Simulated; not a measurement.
## HfBe: single-point calculation

HfBe (Cmcm, 4 atoms in the cell), computed with DFT PBEsol, scalar-relativistic, plane waves, PAW, no spin polarisation.

The structure derives from a Materials Project entry. Figures and captions count atoms from 1; the log counts them from 0 in places.

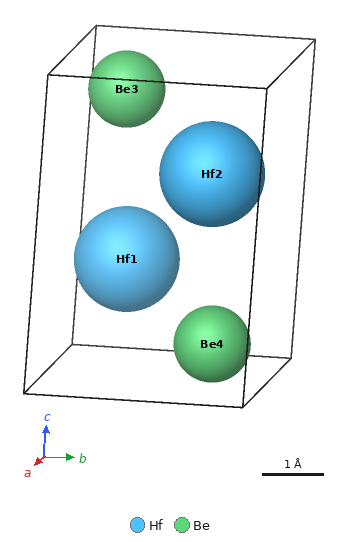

Fig. 1: The structure (spheres-only view of the cell of the calculation, seen slightly off an axis; atoms are numbered from 1 in the order of the input).

Key numbers

- outcome: converged
- space group (tolerance 0.01 Å): Cmcm (63)
- electrons treated: 56
- free energy: −31377.0078 eV
- Fermi energy: 15.465 eV
- gap on the k-point mesh: none (metallic)
- pressure: −2.51 GPa
- largest force (length of the vector): 0.115 eV/Å
- hardware: 1 thread of Arm Neoverse N1, 98 GiB of memory available, shared host
- wall time: 95 s
- peak memory: 0.61 GiB

Notes

Spin–orbit coupling is left out, which matters for Hf.

Input file
```yaml
crystal:
  lattice:
    - [3.30274715, 0.0, 0.0]
    - [0.0, 0.0, -3.72927786]
    - [-1.651373575, 5.02724893, 0.0]
  atoms:
    - { symbol: Hf, position: [0.15104174, 0.25, 0.30208348] }
    - { symbol: Hf, position: [0.84895826, 0.75, 0.69791652] }
    - { symbol: Be, position: [0.43974167, 0.25, 0.87948334] }
    - { symbol: Be, position: [0.56025833, 0.75, 0.12051666] }
basis:
  ecutwfc: 420
  fft_grid_basis: typed
kpoints:
  mp_grid: { grid: [12, 10, 12] }
hamiltonian:
  xc: pbesol
scf:
  occupations: { method: gaussian, width: 0.05 }
output:
  forces: true
  stress: true
  eigenvalues: true
  bader: true
  write_density: true
  volumetric_format: npy
```

Command:
```bash
dft run input.yaml --threads 1 --pin off --max-ram 2560MiB --backend cpu --events-out ev --progress --plain --runs-dir out
```

Log
```
Engine: dft, aarch64-unknown-linux-gnu
Pseudopotentials: kind: paw
Pseudopotential: Hf, paw, valence charge 26, recommended cutoff 420 eV (normal), Hf.paw
Pseudopotential: Be, paw, valence charge 2, recommended cutoff 420 eV (normal), Be.paw
Functional definition: PBEsol
  exchange = pbesol_x
  correlation = pbesol_c
Crystal: 4 atoms, lattice volume = 61.920 Å³
Basis set: ecut = 420 eV, 1229 PW (Γ), exchange–correlation on 48×50×72 points (8 copies of the dense FFT grid, shifted against one another)
Bands: 34, of which v1, the nominal top of the filled ones, is band 28 counted from 1 (27 counted from 0)
Symmetry: 8 space group operations
Space group: Cmcm (ITA 63), of the structure as read, at distance tolerance 4.0e-5 Å
k-points: 258 of 1440
Non-local potential: Hf, projectors of the file, l = 0: 3, l = 1: 2, l = 2: 2, l = 3: 3
Non-local potential: Be, projectors of the file, l = 0: 2, l = 1: 2, l = 2: 1
PAW form: soft (Blöchl's): semilocal exchange-correlation on the pseudo side does not see the compensation charge
PAW frozen core: Hf, regenerated for the run's functional, and the local potential with it (the file was generated under x = pbe(κ = 0.804, μ = 0.2195149727645171), c = pbe(β = 0.06672455060314922))
PAW frozen core: Be, regenerated for the run's functional, and the local potential with it (the file was generated under x = pbe(κ = 0.804, μ = 0.2195149727645171), c = pbe(β = 0.06672455060314922))
PAW one-centre angular grid: Hf, 590 points (default); XC on 64 Gauss nodes
PAW one-centre angular grid: Be, 110 points (default); XC on 64 Gauss nodes
Initial density: superposition of atomic densities (neutral atoms: chi_scale 0, normalization atom), corrected by the library's trained network
Initial wavefunctions: pseudopotential atomic-orbital guess
Functional: x = pbesol(κ = 0.804, μ = 0.12345679012345678), c = pbesol(β = 0.046)
SCF iter   1: F=—  HF=-31377.014327 eV  |F-HF|=—  |Δ(HF+E_count)|=         —  Δρ=5.36e-3  dr2=2.89e-2  ethr=1.77e-3  ⟨swp⟩=5.8  Hψ=31680  notcnv=0
preconditioner: auto → Kerker (q_TF=auto, 2.683 Å⁻¹)  [metal: Δε(μ)=0.001 eV  Ē_g=16.442 eV  σ=0.050 eV  W_gap=0.01  n_scr=26 (ndim 8)  ℏωp=34.0 eV  f_vac=0.000  D(μ)=6.41/eV (n_scr^D=92)]
SCF iter   2: F=—  HF=-31377.010019 eV  |F-HF|=—  |Δ(HF+E_count)|=   4.31e-3  Δρ=3.18e-3  dr2=8.95e-3  ethr=5.17e-5  ⟨swp⟩=1.0  Hψ=10838  notcnv=0
SCF iter   3: F=—  HF=-31377.007854 eV  |F-HF|=—  |Δ(HF+E_count)|=   2.16e-3  Δρ=5.57e-4  dr2=2.24e-4  ethr=1.60e-5  ⟨swp⟩=2.0  Hψ=9962  notcnv=0
SCF iter   4: F=—  HF=-31377.007875 eV  |F-HF|=—  |Δ(HF+E_count)|=   2.07e-5  Δρ=3.80e-4  dr2=8.18e-5  ethr=4.01e-7  ⟨swp⟩=2.0  Hψ=15666  notcnv=0
SCF iter   5: F=—  HF=-31377.007766 eV  |F-HF|=—  |Δ(HF+E_count)|=   1.09e-4  Δρ=9.44e-5  dr2=7.41e-6  ethr=1.46e-7  ⟨swp⟩=2.0  Hψ=15616  notcnv=0
SCF iter   6: F=—  HF=-31377.007820 eV  |F-HF|=—  |Δ(HF+E_count)|=   5.35e-5  Δρ=1.68e-5  dr2=1.61e-7  ethr=1.32e-8  ⟨swp⟩=2.0  Hψ=15643  notcnv=0
SCF iter   7: F=-31377.007820 eV  HF=-31377.007820 eV  |F-HF|=5.72e-8  |Δ(HF+E_count)|=   9.80e-8  Δρ=5.61e-6  dr2=2.26e-8  ethr=1.79e-10  ⟨swp⟩=7.2  Hψ=35821  notcnv=0
SCF 1 converged in 7 iterations: F = -31377.007820 eV  dr2 = 2.26e-8
  greatest PAW one-centre occupation: 0.998 electrons in one spin orbital (limit 2), on the Hf atom at site 1 (counted from 0), in its partial waves of l = 0
SCF converged after 7 iterations
Free energy (F): -31377.007820 eV
Harris-Foulkes:  -31377.007820 eV  (|F-HF|=5.72e-8)
Internal energy: -31376.999851 eV  (E = F + TS)
E sigma→0 (E₀):  -31377.003835 eV
Entropy (-TS):   -0.007969 eV (-1.992 meV/atom)
Fermi energy:    15.464838 eV
--- Per-component energies (eV) ---
  E_band       = -81.825812
  E_kinetic    = 884.929695
  E_local      = -11685.968321  (includes V_loc(G=0)·N_el)
  E_nonlocal   = -2467.828620
  E_hartree    = 5460.411690
  E_xc         = -632.844538
  E_vxc        = -571.103777  (∫ρ·V_xc dr)
  E_paw        = -13728.466646  (= ΣΔE_a)
  E_vpaw       = 2837.316031  (= ΣTr[D̂ρ^β])
  E_aug_tail   = -0.000004  (compensation charges beyond the density's cutoff)
  E_ewald      = -9209.754354
  E_core_change = 2.521246  (= ΣΔE_core)
  E_smearing   = -0.007969  (= −TS)
  E_closure    = -0.000000  (closes the sum)
  Σ components = -31377.007820   (vs F -31377.007820, Δ=0.00e0)
--- Forces (eV/Å), atoms counted from 1 ---
  atom   1  Hf     0.00000000     0.11488968     0.00000000
  atom   2  Hf     0.00000000    -0.11488968     0.00000000
  atom   3  Be     0.00000000    -0.04999868     0.00000000
  atom   4  Be     0.00000000     0.04999868     0.00000000
  max |Σ_I F_I| component: 0.00e0 eV/Å
--- Stress (GPa, compression-positive) ---
       -2.335407       0.000000       0.000000
        0.000000      -3.173897       0.000000
        0.000000       0.000000      -2.020995
  P = ⅓ Tr σ = -2.5101 GPa (-25.101 kbar)
--- Band table (eV; the first three rows and the last of 258) ---
  k-point 0: bands = ["-45.8756", "-45.8344", "-14.7143", "-14.6261", "-14.4305", "-14.3808", "-14.3592", "-14.2919", "4.1493", "4.1551", "4.1587", "4.1591", "4.1611", "4.1701", "4.1726", "4.1785", "4.1810", "4.1836", "4.1855", "4.1918", "4.1926", "4.2051", "7.7709", "11.8130", "14.0822", "14.1605", "15.0347", "16.1924", "16.8448", "17.9510", "18.3008", "18.8252", "19.7373", "19.9562"]
  k-point 1: bands = ["-45.8754", "-45.8347", "-14.7096", "-14.6243", "-14.4315", "-14.3826", "-14.3644", "-14.2909", "4.1492", "4.1547", "4.1585", "4.1586", "4.1615", "4.1697", "4.1725", "4.1787", "4.1815", "4.1826", "4.1866", "4.1919", "4.1922", "4.2058", "7.8224", "11.7310", "13.9298", "14.3090", "15.0373", "16.1768", "16.8292", "17.8870", "18.3771", "18.8000", "19.7497", "19.8694"]
  k-point 2: bands = ["-45.8747", "-45.8353", "-14.6959", "-14.6195", "-14.4341", "-14.3876", "-14.3793", "-14.2883", "4.1489", "4.1538", "4.1575", "4.1579", "4.1625", "4.1680", "4.1731", "4.1792", "4.1810", "4.1825", "4.1883", "4.1903", "4.1932", "4.2074", "7.9752", "11.4826", "13.8192", "14.4135", "15.0441", "16.1555", "16.7926", "17.7445", "18.5938", "18.7367", "19.4111", "20.2117"]
  k-point 257: bands = ["-45.8412", "-45.8412", "-14.7428", "-14.7428", "-14.5125", "-14.5125", "-14.4468", "-14.4468", "4.1561", "4.1561", "4.1583", "4.1583", "4.1701", "4.1701", "4.1776", "4.1776", "4.1808", "4.1808", "4.1886", "4.1886", "4.1952", "4.1952", "11.8791", "11.8791", "13.5736", "13.5736", "14.5173", "14.5173", "15.5661", "15.5661", "20.0490", "20.0490", "20.6972", "20.6972"]
--- Bader charges: 4 sites ---
  site symbol  charge [e]  shift [e]
     0     Hf      0.7424     0.0001
     1     Hf      0.7424     0.0001
     2     Be     -0.7424     0.0001
     3     Be     -0.7424     0.0001
  estimated error of the sums over rays = 6.8e-4 e
```

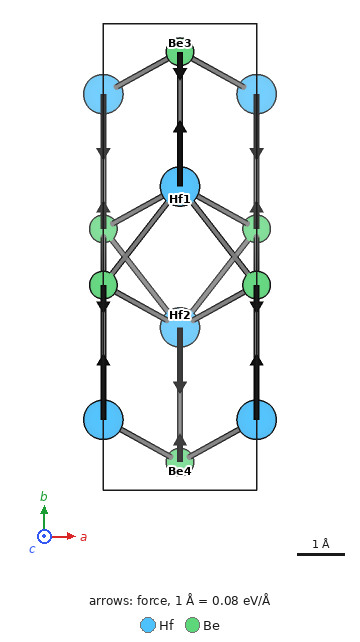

Fig. 2: Forces on the atoms as black arrows (ball-and-stick view of the cell 2 times as large as that of the calculation, set on its symmetry axes, along the c axis; atoms are numbered from 1 in the order of the input). The largest act on Hf1, Hf2 (0.11 eV/Å); Be3, Be4 (0.05 eV/Å). The geometry is not a stationary point of this energy.

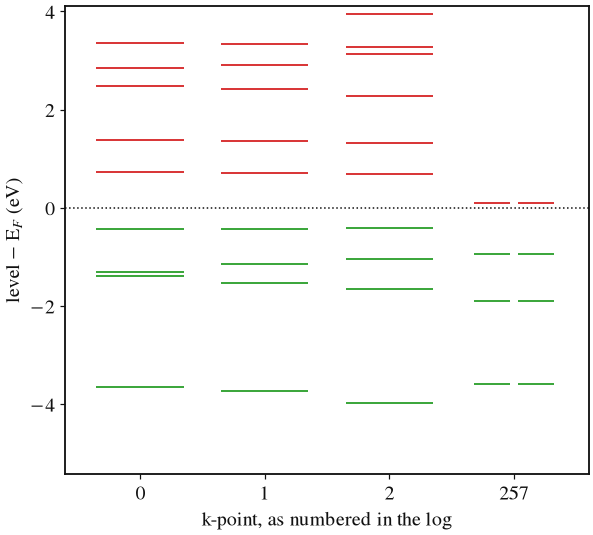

Fig. 3: Kohn–Sham levels near the Fermi level (dotted) at the few k-points that the log prints; levels within 0.02 eV of each other stand side by side. The system is metallic on the full mesh.
